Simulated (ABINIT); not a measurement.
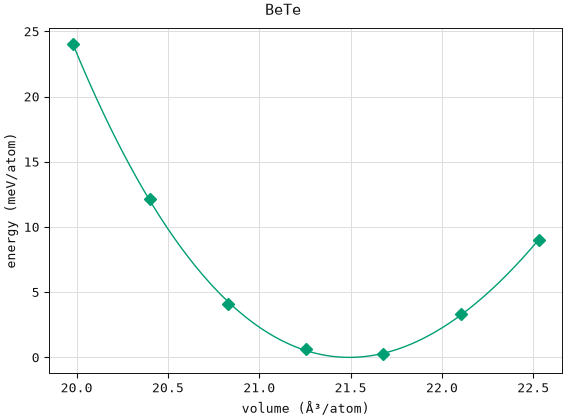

The plot gives the computed energy against volume for BeTe, space group F-43m (No. 216).

Cell as given: a = 3.917 Å, b = 3.917 Å, c = 3.917 Å, α = 60.00°, β = 60.00°, γ = 60.00°; 2 atoms.

Calculation (ABINIT 10.8.3): plane-wave DFT, spinors without magnetism; energies at scaled volumes of the given cell, shape and fractions fixed, counted from the fit's minimum, third-order Birch-Murnaghan fit. Level: LDA, spin-orbit coupling, no spin polarisation.

- k mesh: 8×8×8
- occupations: Fermi–Dirac
- smearing width: 0.05 eV
- potentials: JTH PAW LDA v2.0
- wave cutoff: 408.2 eV
- program settings: ecut fine grid 816.342 eV

> What equilibrium volume and bulk modulus follow from the curve?

A third-order Birch–Murnaghan fit gives V0 = 21.49 Å³/atom, B0 = 63.1 GPa and B′ = 4.6.

Caveats: pressures at fixed basis lie under the slope of the energies; the cutoff is too low for a sound stress, which is left out.

Run time: the LDA equation of state with spin-orbit coupling behind this (2 atoms in its input) took 4.3 min of wall time on one thread of Arm Neoverse V1. The command was `abinit run.abi > log 2>&1`. The host was shared with other jobs, which can slow a run.
